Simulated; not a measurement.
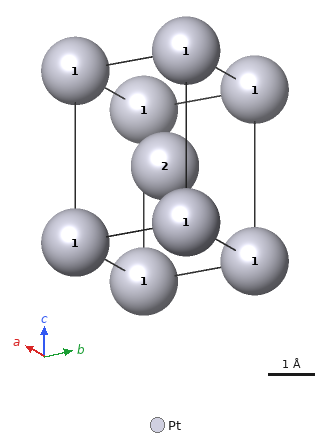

Figure 1. The structure (spheres-only view of the reduced cell, seen at an oblique angle; atoms are numbered from 1 in the order of the input).

# Single-point calculation, with input and output: Pt (charge +4)

System: Pt (2 atoms in the cell, total charge +4).
Method: DFT, LDA, plane waves, PAW, no spin polarisation.

The structure derives from a Materials Project entry. Some settings of this run were made unusual or wrong on purpose. Figures and captions count atoms from 1; the log counts them from 0 in places.

**The input**
```yaml
crystal:
  lattice:
    - [4.1210444569, 0.0, -0.0035207974]
    - [0.0, 4.1210459609, 0.0]
    - [-2.0620760632, 0.0, 1.7771872714]
  atoms:
    - { symbol: Pt, position: [0.0, 0.0, 0.0] }
    - { symbol: Pt, position: [0.5, 0.5, 0.0] }
basis:
  ecutwfc: 420
kpoints:
  mp_grid: { grid: [9, 9, 19] }
hamiltonian:
  xc: lda
scf:
  occupations: { method: gaussian, width: 0.1 }
  max_iter: 60
output:
  forces: true
  eigenvalues: true
  stress: true
total_charge: 4
```

Launch command:
```bash
dft run input.yaml --threads 4 --pin off --max-ram 8192MiB --backend cpu --events-out ev --progress --plain --runs-dir out
```

**Output**
```
Engine: dft, x86_64-unknown-linux-gnu
Pseudopotentials: kind: paw
Pseudopotential: Pt, paw, valence charge 18, recommended cutoff 420 eV (normal), Pt.paw
Functional definition: SPW92
  exchange = slater_x
  correlation = pw_c
Crystal: 2 atoms, lattice volume = 30.152 Å³
Basis set: ecut = 420 eV, 607 PW (Γ)
Bands: 20, of which v1, the nominal top of the filled ones, is band 16 counted from 1 (15 counted from 0)
Symmetry: 8 space group operations
Space group: C2/m (ITA 12), of the structure as read, at distance tolerance 3.1e-5 Å
k-points: 430 of 1539
Non-local potential: Pt, projectors of the file, l = 0: 3, l = 1: 2, l = 2: 2, l = 3: 1
PAW form: soft (Blöchl's): semilocal exchange-correlation on the pseudo side does not see the compensation charge
PAW frozen core: Pt, regenerated for the run's functional, and the local potential with it (the file was generated under x = pbe(κ = 0.804, μ = 0.2195149727645171), c = pbe(β = 0.06672455060314922))
PAW one-centre angular grid: Pt, 590 points (default); XC on 64 Gauss nodes
Initial density: superposition of atomic densities (neutral atoms scaled as one to the charged cell's electrons: chi_scale 0, normalization atom), corrected by the library's trained network
Initial wavefunctions: pseudopotential atomic-orbital guess
Functional: x = slater, c = lda
SCF iter   1: F=—  HF=-24589.743012 eV  |F-HF|=—  |Δ(HF+E_count)|=         —  Δρ=3.68e-1  dr2=3.52e1  ethr=1.77e-3  ⟨swp⟩=5.5  Hψ=42058  notcnv=0
preconditioner: auto → none  [metal: Δε(μ)=0.000 eV  Ē_g=4.819 eV  σ=0.100 eV  W_gap=0.00  n_scr=6 (ndim 8)  ℏωp=27.0 eV  f_vac=0.000  D(μ)=5.60/eV (n_scr^D=114)  sad-step TF]
SCF iter   2: F=—  HF=-24578.987688 eV  |F-HF|=—  |Δ(HF+E_count)|=    1.08e1  Δρ=1.60e-1  dr2=7.29e0  ethr=1.77e-3  ⟨swp⟩=3.0  Hψ=22034  notcnv=0  defer=16
SCF iter   3: F=—  HF=-24576.717692 eV  |F-HF|=—  |Δ(HF+E_count)|=    2.27e0  Δρ=1.20e-2  dr2=1.86e-2  ethr=1.77e-3  ⟨swp⟩=3.3  Hψ=22059  notcnv=0  defer=16
SCF iter   4: F=—  HF=-24576.763412 eV  |F-HF|=—  |Δ(HF+E_count)|=   4.57e-2  Δρ=5.41e-3  dr2=3.68e-3  ethr=5.80e-5  ⟨swp⟩=2.3  Hψ=16297  notcnv=0  defer=17
SCF iter   5: F=—  HF=-24576.762597 eV  |F-HF|=—  |Δ(HF+E_count)|=   8.14e-4  Δρ=1.25e-3  dr2=1.94e-4  ethr=1.15e-5  ⟨swp⟩=2.6  Hψ=14859  notcnv=0  defer=17
SCF iter   6: F=—  HF=-24576.762564 eV  |F-HF|=—  |Δ(HF+E_count)|=   3.33e-5  Δρ=7.70e-5  dr2=4.54e-7  ethr=6.06e-7  ⟨swp⟩=2.3  Hψ=14924  notcnv=0  defer=17
SCF iter   7: F=—  HF=-24576.762552 eV  |F-HF|=—  |Δ(HF+E_count)|=   1.21e-5  Δρ=2.64e-5  dr2=9.15e-8  ethr=3.13e-10  ⟨swp⟩=5.7  Hψ=41511  notcnv=0
SCF iter   8: F=-24576.762552 eV  HF=-24576.762552 eV  |F-HF|=8.73e-11  |Δ(HF+E_count)|=   3.28e-8  Δρ=2.99e-6  dr2=7.02e-10  ethr=2.86e-10  ⟨swp⟩=2.0  Hψ=31088  notcnv=0
SCF 1 converged in 8 iterations: F = -24576.762552 eV  dr2 = 7.02e-10
  greatest PAW one-centre occupation: 1.000 electrons in one spin orbital (limit 2), on the Pt atom at site 1 (counted from 0), in its partial waves of l = 0
```

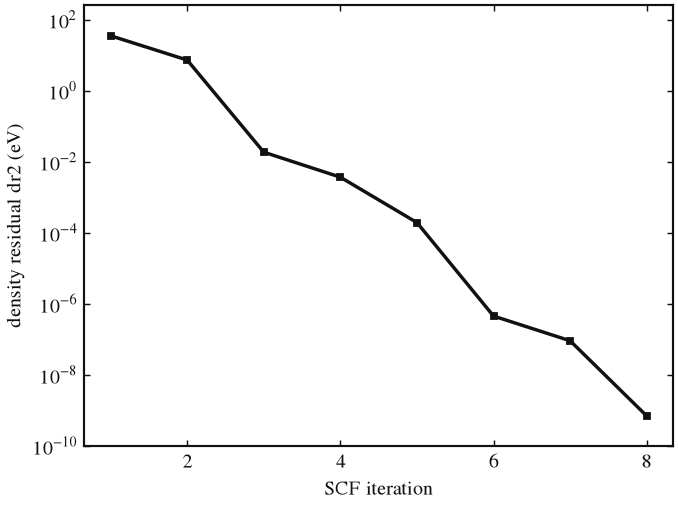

Figure 2. Convergence of the self-consistent field: density residual dr2 against the SCF iteration. The residual falls at every step.

```
SCF converged after 8 iterations
Free energy (F): -24576.762552 eV
Harris-Foulkes:  -24576.762552 eV  (|F-HF|=8.73e-11)
Internal energy: -24576.747656 eV  (E = F + TS)
E sigma→0 (E₀):  -24576.755104 eV
Entropy (-TS):   -0.014896 eV (-7.448 meV/atom)
Fermi energy:    20.505680 eV
--- Per-component energies (eV) ---
  E_band       = -407.854517
  E_kinetic    = 1153.295073
  E_local      = -2862.788927  (includes V_loc(G=0)·N_el)
  E_nonlocal   = 370.749402
  E_hartree    = 1010.457171
  E_xc         = -468.418741
  E_vxc        = -537.458471  (∫ρ·V_xc dr)
  E_paw        = -18326.767416  (= ΣΔE_a)
  E_vpaw       = -552.567082  (= ΣTr[D̂ρ^β])
  E_aug_tail   = 0.000311  (compensation charges beyond the density's cutoff)
  E_ewald      = -5454.202268
  E_core_change = 0.927739  (= ΣΔE_core)
  E_smearing   = -0.014896  (= −TS)
  E_closure    = -0.000000  (closes the sum)
  E_deformation_potential = 115.829255  (in the stress; not in F)
  Σ components = -24576.762552   (vs F -24576.762552, Δ=0.00e0)
--- Forces (eV/Å), atoms counted from 1 ---
  atom   1  Pt     0.00000000     0.00000000     0.00000000
  atom   2  Pt    -0.00000000    -0.00000000     0.00000000
  max |Σ_I F_I| component: 7.79e-30 eV/Å
--- Stress (GPa, compression-positive) ---
      -37.621788      -0.000000       0.247971
       -0.000000     -37.689451       0.000000
        0.247971       0.000000     -13.548246
  P = ⅓ Tr σ = -29.6198 GPa (-296.198 kbar)
--- Band table (eV; the first three rows and the last of 430) ---
  k-point 0: bands = ["-78.2481", "-78.2135", "-32.3789", "-32.1632", "-32.0585", "-31.9995", "-31.9994", "-31.9905", "14.0504", "15.8677", "16.0817", "17.9559", "17.9563", "19.2664", "19.3553", "20.7943", "21.3709", "21.3736", "22.4135", "25.1124"]
  k-point 1: bands = ["-78.2467", "-78.2135", "-32.3703", "-32.1642", "-32.0672", "-32.0063", "-32.0055", "-32.0014", "14.2290", "15.9941", "16.1607", "18.0220", "18.0224", "19.2388", "19.3220", "20.7310", "21.3056", "21.3747", "21.7538", "25.9022"]
  k-point 2: bands = ["-78.2427", "-78.2134", "-32.3455", "-32.1668", "-32.0925", "-32.0359", "-32.0234", "-32.0226", "14.7481", "16.3500", "16.3991", "18.2211", "18.2215", "18.9136", "19.4850", "20.5510", "20.6146", "21.1044", "21.3776", "27.4225"]
  k-point 429: bands = ["-78.2200", "-78.2176", "-32.3733", "-32.3593", "-32.1082", "-32.0949", "-32.0351", "-32.0215", "15.9054", "16.0223", "17.7588", "17.7864", "18.9981", "19.0827", "20.4712", "20.7824", "21.4985", "21.6169", "22.4521", "23.9569"]
```

**What the run reported**

| quantity | value |
| --- | --- |
| outcome | converged |
| space group (tolerance 0.01 Å) | I4/mmm (139) |
| electrons treated | 32 |
| free energy | −24576.7626 eV |
| Fermi energy | 20.506 eV |
| gap on the k-point mesh | none (metallic) |
| pressure | −29.62 GPa |
| largest force (length of the vector) | under 0.001 eV/Å |
| hardware | 4 threads of Intel Xeon @ 2.70GHz, 189 GiB of memory available, shared host |
| wall time | 5.6 s (CPU time 19 s) |
| peak memory | 0.5 GiB |

**What went wrong**

A setting was made wrong on purpose: a charge that the system can't hold (`total_charge`). The cell cannot bind or give up so many electrons; the background charge dominates. The run converged all the same; its numbers are those of the faulty input and shouldn't be used.
